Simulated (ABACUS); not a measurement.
## Na: band-structure run

Na (Im-3m, 1 atom in the cell), computed with Kohn-Sham DFT of a periodic cell, revPBE, PseudoDojo NC SR 0.4.1 PBE standard, no spin polarisation (ABACUS 3.10.1).

The structure derives from an entry of the Crystallography Open Database. It belongs to a series of runs on one base structure; here: bands on the converged density.

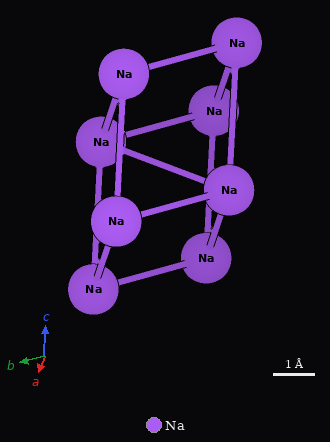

Figure 1. The input geometry (ball-and-stick view of the cell of the calculation, seen at an oblique angle). Near neighbours in the crystal (not all of them lie inside the picture): Na has 8 Na at 3.71 Å.

### The input
```
INPUT_PARAMETERS
suffix              Na
calculation         nscf
basis_type          pw
pseudo_dir          ./
symmetry            -1
dft_functional      revpbe
ecutwfc             89.0
pseudo_rcut         10
nspin               1
nbands              15
ks_solver           dav
smearing_method     fd
smearing_sigma      0.00367493
scf_thr             1e-08
scf_nmax            100
mixing_type         broyden
mixing_beta         0.7
init_chg            file
pw_diag_thr         1e-07
out_band            1
kpar                4
```

### File STRU
```
ATOMIC_SPECIES
Na 22.9898 Na.upf

LATTICE_CONSTANT
1.8897261246

LATTICE_VECTORS
-2.1410000000 2.1410000000 2.1410000000
2.1410000000 -2.1410000000 2.1410000000
2.1410000000 2.1410000000 -2.1410000000

ATOMIC_POSITIONS
Cartesian

Na
0.0
1
0.0000000000 0.0000000000 0.0000000000 1 1 1
```

### File KPT
```
K_POINTS
8
Line
0.00000000 0.00000000 0.00000000 10 // G
0.50000000 -0.50000000 0.50000000 10 // H
0.00000000 0.00000000 0.50000000 10 // N
0.00000000 0.00000000 0.00000000 10 // G
0.25000000 0.25000000 0.25000000 10 // P
0.50000000 -0.50000000 0.50000000 1 // H
0.25000000 0.25000000 0.25000000 10 // P
0.00000000 0.00000000 0.50000000 1 // N
```

Run as:
```bash
OMP_NUM_THREADS=1 mpirun -np 4 abacus > log
```

### The program's output
```
ABACUS v3.10.1

               Atomic-orbital Based Ab-initio Computation at UStc

 ------------------------------------------------------------------------------------

 READING GENERAL INFORMATION
                           global_out_dir = OUT.Na/
                           global_in_card = INPUT
                               pseudo_dir = ./
                              orbital_dir =
                                    DSIZE = 4
                                    GSIZE = 1

 READING UNITCELL INFORMATION
                                    ntype = 1
                  lattice constant (Bohr) = 1.88973
              lattice constant (Angstrom) = 1

 READING ATOM TYPE 1
                               atom label = Na
                      L=0, number of zeta = 1
                      L=1, number of zeta = 1
                      L=2, number of zeta = 1
             number of atom for this type = 1

                        TOTAL ATOM NUMBER = 1
CARTESIAN COORDINATES ( UNIT =       1.889726124600 Bohr ).
    atom                   x                   y                   z     mag                  vx                  vy                  vz
tauc_Na1            0.0000000000        0.0000000000        0.0000000000  0.0000        0.0000000000        0.0000000000        0.0000000000

                          Volume (Bohr^3) = 264.915
                             Volume (A^3) = 39.2563

 Lattice vectors: (Cartesian coordinate: in unit of a_0)
               -2.141              +2.141              +2.141
               +2.141              -2.141              +2.141
               +2.141              +2.141              -2.141
 Reciprocal vectors: (Cartesian coordinate: in unit of 2 pi/a_0)
                   +0           +0.233536           +0.233536
            +0.233536                  +0           +0.233536
            +0.233536           +0.233536                  +0
 The esolver type has been set to : ksdft_pw

                PAO radial cut off (Bohr) = 10

 Read in pseudopotential file is Na.upf
                     pseudopotential type = NC
          exchange-correlation functional = PBE
                 nonlocal core correction = 0
                        valence electrons = 9
                                     lmax = 1
                           number of zeta = 3
                     number of projectors = 4
                           L of projector = 0
                           L of projector = 0
                           L of projector = 1
                           L of projector = 1
 XC functional updated to : revpbe
          exchange-correlation functional = REVPBE
     initial pseudo atomic orbital number = 5

 SETUP THE ELECTRONS NUMBER
            electron number of element Na = 9
      total electron number of element Na = 9
            AUTOSET number of electrons:  = 9
                           occupied bands = 5
                                   NBANDS = 15
                                   NLOCAL = 9

%%%%%%%%%%%%%%%%%%%%%%%%%%%%%%%%%%%%%%%%%%%%%%%%%%%%%%%%%%%%%%%%%%%%%%%%%%%%%%%%%%%%%%%%%%%%%%%%%%%%%%%%%%
 Warning: the number of valence electrons in pseudopotential > 1 for Na: [Ne] 3s1
 Pseudopotentials with additional electrons can yield (more) accurate outcomes, but may be less efficient.
 If you're confident that your chosen pseudopotential is appropriate, you can safely ignore this warning.
%%%%%%%%%%%%%%%%%%%%%%%%%%%%%%%%%%%%%%%%%%%%%%%%%%%%%%%%%%%%%%%%%%%%%%%%%%%%%%%%%%%%%%%%%%%%%%%%%%%%%%%%%%

 SETUP THE PLANE WAVE BASIS
 energy cutoff for charge/potential (unit:Ry) = 356
            fft grid for charge/potential = [ 45, 45, 45 ]
                        fft grid division = [ 1, 1, 1 ]
        big fft grid for charge/potential = [ 45, 45, 45 ]
                                     nbxx = 91125
                                     nrxx = 91125

 SETUP PLANE WAVES FOR CHARGE/POTENTIAL
                    number of plane waves = 30093
                         number of sticks = 1315

 PARALLEL PW FOR CHARGE/POTENTIAL
     PROC   COLUMNS(POT)             PW
        1           1315          30093
 --------------- sum -------------------
        1           1315          30093
                            number of |g| = 273
                                  max |g| = 32.178
                                  min |g| = 0

----------- Double Check Mixing Parameters Begin ------------
mixing_type: broyden
mixing_beta: 0.7
mixing_gg0: 1
mixing_gg0_min: 0.1
mixing_ndim: 8
----------- Double Check Mixing Parameters End ------------

 SETUP K-POINTS
                                    nspin = 1
                                   nkstot = 62
K-POINTS DIRECT COORDINATES
 KPOINTS    DIRECT_X    DIRECT_Y    DIRECT_Z  WEIGHT
       1  0.00000000  0.00000000  0.00000000  1.0000
       2  0.05000000 -0.05000000  0.05000000  1.0000
       3  0.10000000 -0.10000000  0.10000000  1.0000
       4  0.15000000 -0.15000000  0.15000000  1.0000
       5  0.20000000 -0.20000000  0.20000000  1.0000
       6  0.25000000 -0.25000000  0.25000000  1.0000
       7  0.30000000 -0.30000000  0.30000000  1.0000
       8  0.35000000 -0.35000000  0.35000000  1.0000
       9  0.40000000 -0.40000000  0.40000000  1.0000
      10  0.45000000 -0.45000000  0.45000000  1.0000
      11  0.50000000 -0.50000000  0.50000000  1.0000
      12  0.45000000 -0.45000000  0.50000000  1.0000
      13  0.40000000 -0.40000000  0.50000000  1.0000
      14  0.35000000 -0.35000000  0.50000000  1.0000
      15  0.30000000 -0.30000000  0.50000000  1.0000
      16  0.25000000 -0.25000000  0.50000000  1.0000
      17  0.20000000 -0.20000000  0.50000000  1.0000
      18  0.15000000 -0.15000000  0.50000000  1.0000
      19  0.10000000 -0.10000000  0.50000000  1.0000
      20  0.05000000 -0.05000000  0.50000000  1.0000
      21  0.00000000  0.00000000  0.50000000  1.0000
      22  0.00000000  0.00000000  0.45000000  1.0000
      23  0.00000000  0.00000000  0.40000000  1.0000
      24  0.00000000  0.00000000  0.35000000  1.0000
      25  0.00000000  0.00000000  0.30000000  1.0000
      26  0.00000000  0.00000000  0.25000000  1.0000
      27  0.00000000  0.00000000  0.20000000  1.0000
      28  0.00000000  0.00000000  0.15000000  1.0000
      29  0.00000000  0.00000000  0.10000000  1.0000
      30  0.00000000  0.00000000  0.05000000  1.0000
[... 32 further k points ...]

           k-point number in this process = 16
       minimum distributed K point number = 15

[... K-POINTS CARTESIAN COORDINATES: 16 rows ...]

[... K-POINTS DIRECT COORDINATES: 16 rows ...]

 SETUP PLANE WAVES FOR WAVE FUNCTIONS
     energy cutoff for wavefunc (unit:Ry) = 89
              fft grid for wave functions = [ 45, 45, 45 ]
                    number of plane waves = 4753
                         number of sticks = 387

 PARALLEL PW FOR WAVE FUNCTIONS
     PROC   COLUMNS(POT)             PW
        1            387           4753
 --------------- sum -------------------
        1            387           4753

 SETUP NONLOCAL PSEUDOPOTENTIALS IN PLANE WAVE BASIS
 Na non-local projectors:
 projector 1 L=0
 projector 2 L=0
 projector 3 L=1
 projector 4 L=1
      TOTAL NUMBER OF NONLOCAL PROJECTORS = 8

 Init Non-Local PseudoPotential table :
 Init Non-Local-Pseudopotential done.

                                     npwx = 3781

 Make real space PAO into reciprocal space.
       max mesh points in Pseudopotential = 1001
     dq(describe PAO in reciprocal space) = 0.01
                                    max q = 1136

 number of pseudo atomic orbitals for Na is 3
WARNING: norm of atomic wavefunction # 3 of atomic type Na is 0.996862, renormalized

 -------------------------------------------
 NONSELF-CONSISTENT
 -------------------------------------------
                                 init_chg = file
 try to read charge from file
 Read in the charge density: OUT.Na//Na-CHARGE-DENSITY.restart

 PW ALGORITHM --------------- ION=   1  ELEC=   1--------------------------------
 k(1/62) Iter steps (avg)=11 threshold=1e-07
 k(2/62) Iter steps (avg)=12 threshold=1e-07
 k(3/62) Iter steps (avg)=12 threshold=1e-07
 k(4/62) Iter steps (avg)=17 threshold=1e-07
 k(5/62) Iter steps (avg)=16 threshold=1e-07
 k(6/62) Iter steps (avg)=19 threshold=1e-07
 k(7/62) Iter steps (avg)=20 threshold=1e-07
 k(8/62) Iter steps (avg)=23 threshold=1e-07
 k(9/62) Iter steps (avg)=23 threshold=1e-07
 k(10/62) Iter steps (avg)=16 threshold=1e-07
 k(11/62) Iter steps (avg)=15 threshold=1e-07
 k(12/62) Iter steps (avg)=19 threshold=1e-07
 k(13/62) Iter steps (avg)=19 threshold=1e-07
 k(14/62) Iter steps (avg)=19 threshold=1e-07
 k(15/62) Iter steps (avg)=18 threshold=1e-07
 k(16/62) Iter steps (avg)=19 threshold=1e-07
[... levels at 16 k points of this process ...]

 Density error is 0.00000000000
                          Error Threshold = 1.00000000000e-07
----------------------------------------------------------
     Energy           Rydberg                 eV
----------------------------------------------------------
 E_KohnSham     -91.5112403330       -1245.0742995757
 E_KS(sigma->0) -91.5109956113       -1245.0709699671
 E_Harris       -91.5112403330       -1245.0742995757
 E_band         -17.9118722991       -243.7035251161
 E_one_elec     -82.4867071864       -1122.2892269928
 E_Hartree      41.2069409480        560.6491940420
 E_xc           -13.8018039087       -187.7831758370
 E_Ewald        -36.4291807426       -495.6444315707
 E_entropy(-TS) -0.0004894433        -0.0066592173
 E_descf        0.0000000000         0.0000000000
 E_exx          0.0000000000         0.0000000000
 E_Fermi        0.1773765282         2.4133314750
----------------------------------------------------------

 charge density convergence is achieved
 final etot is -1245.0742996 eV
 EFERMI = 2.4133314750 eV

 STATE ENERGY(eV) AND OCCUPATIONS    NSPIN == 1
 1/16 kpoint (Cartesian) = 0.0000 0.0000 0.0000 (3781 pws)
       1       -51.5321      0.0322581
       2       -23.4600      0.0322581
       3       -23.4600      0.0322581
       4       -23.4600      0.0322581
       5       -1.60038      0.0322581
       6        12.9976        0.00000
       7        12.9976        0.00000
       8        12.9976        0.00000
       9        13.8921        0.00000
      10        13.8921        0.00000
      11        14.3406        0.00000
      12        14.3406        0.00000
      13        14.3406        0.00000
      14        14.7763        0.00000
      15        14.7763        0.00000

 2/16 kpoint (Cartesian) = 0.0000 0.023354 0.0000 (3757 pws)
       1       -51.5321      0.0322581
       2       -23.4609      0.0322581
       3       -23.4605      0.0322581
       4       -23.4605      0.0322581
       5       -1.51601      0.0322581
       6        12.1319    1.24315e-86
       7        12.1319    1.24315e-86
       8        12.5488        0.00000
       9        13.0789        0.00000
      10        13.4327        0.00000
      11        14.6311        0.00000
      12        14.6311        0.00000
      13        15.0820        0.00000
      14        15.5803        0.00000
      15        15.5803        0.00000

 3/16 kpoint (Cartesian) = 0.0000 0.046707 0.0000 (3752 pws)
       1       -51.5318      0.0322581
       2       -23.4634      0.0322581
       3       -23.4619      0.0322581
       4       -23.4619      0.0322581
       5       -1.26370      0.0322581
       6        10.9354    3.06998e-76
       7        10.9354    3.06998e-76
       8        11.1669    2.99360e-78
       9        12.5917        0.00000
      10        13.3225        0.00000
      11        14.8598        0.00000
      12        14.8598        0.00000
      13        15.5523        0.00000
      14        17.2334        0.00000
      15        17.2334        0.00000

 4/16 kpoint (Cartesian) = 0.0000 0.070061 0.0000 (3768 pws)
       1       -51.5315      0.0322581
       2       -23.4670      0.0322581
       3       -23.4641      0.0322581
       4       -23.4641      0.0322581
       5      -0.845691      0.0322581
       6        9.84190    9.65808e-67
       7        9.84190    9.65808e-67
       8        9.94284    1.28263e-67
       9        11.6637    1.44959e-82
      10        13.7285        0.00000
      11        15.2062        0.00000
      12        15.2062        0.00000
      13        16.0375        0.00000
      14        19.1192        0.00000
      15        19.1192        0.00000

 5/16 kpoint (Cartesian) = 0.0000 0.093414 0.0000 (3768 pws)
       1       -51.5311      0.0322581
       2       -23.4709      0.0322581
       3       -23.4669      0.0322581
       4       -23.4669      0.0322581
       5      -0.265577      0.0322581
       6        8.88074    2.15497e-58
       7        8.88935    1.81401e-58
       8        8.88935    1.81401e-58
       9        10.7481    1.30066e-74
      10        14.2965        0.00000
      11        15.6871        0.00000
      12        15.6871        0.00000
      13        16.3937        0.00000
      14        19.5988        0.00000
      15        21.1753        0.00000

 6/16 kpoint (Cartesian) = 0.0000 0.11677 0.0000 (3764 pws)
       1       -51.5307      0.0322581
       2       -23.4745      0.0322581
       3       -23.4700      0.0322581
       4       -23.4700      0.0322581
       5       0.471792      0.0322581
       6        7.98150    1.39356e-50
       7        8.08455    1.77445e-51
       8        8.08455    1.77445e-51
       9        9.89988    3.02862e-67
      10        15.0259        0.00000
      11        15.8042        0.00000
      12        16.3046        0.00000
      13        16.3046        0.00000
      14        18.7546        0.00000
      15        23.3702        0.00000

[... levels at 10 further k points ...]

 --------------------------------------------
 !FINAL_ETOT_IS -1245.074299575724 eV
 --------------------------------------------

 Output bands in file: OUT.Na/BANDS_1.dat
```

### Standard output
```
ABACUS v3.10.1

               Atomic-orbital Based Ab-initio Computation at UStc

 dft_functional readin is: revpbe
 dft_functional in pseudopot file is: PBE
 Please make sure this is what you need

%%%%%%%%%%%%%%%%%%%%%%%%%%%%%%%%%%%%%%%%%%%%%%%%%%%%%%%%%%%%%%%%%%%%%%%%%%%%%%%%%%%%%%%%%%%%%%%%%%%%%%%%%
 Warning: the number of valence electrons in pseudopotential > 1 for Na: [Ne] 3s1
 Pseudopotentials with additional electrons can yield (more) accurate outcomes, but may be less efficient.
 If you're confident that your chosen pseudopotential is appropriate, you can safely ignore this warning.
%%%%%%%%%%%%%%%%%%%%%%%%%%%%%%%%%%%%%%%%%%%%%%%%%%%%%%%%%%%%%%%%%%%%%%%%%%%%%%%%%%%%%%%%%%%%%%%%%%%%%%%%%

 UNIFORM GRID DIM        : 45 * 45 * 45
 UNIFORM GRID DIM(BIG)   : 45 * 45 * 45
 ---------------------------------------------------------
 ---------------------------------------------------------
 SPIN    KPOINTS         PROCESSORS  THREADS
 1       62              4           4
 ---------------------------------------------------------
 Use plane wave basis
 ---------------------------------------------------------
 ELEMENT NATOM       XC
 Na      1
 ---------------------------------------------------------
 Initial plane wave basis and FFT box
 ---------------------------------------------------------
 -------------------------------------------
 NONSELF-CONSISTENT :
 -------------------------------------------
 START CHARGE      : file
 ITER       ETOT/eV          EDIFF/eV         DRHO     TIME/s
 DA1     -1.24507430e+03   0.00000000e+00   0.0000e+00   6.55
```

### Summary

| quantity | value |
| --- | --- |
| outcome | converged |
| space group (tolerance 0.01 Å) | Im-3m (229) |
| electrons treated | 9 |
| Fermi energy of the self-consistent step | 1.500 eV |
| hardware | 4 threads of Intel Xeon @ 2.50GHz (Skylake/Cascade Lake), 16 GiB of memory available, shared host |
| wall time | 7 s (CPU time 28 s) |
| peak memory | 0.36 GiB |
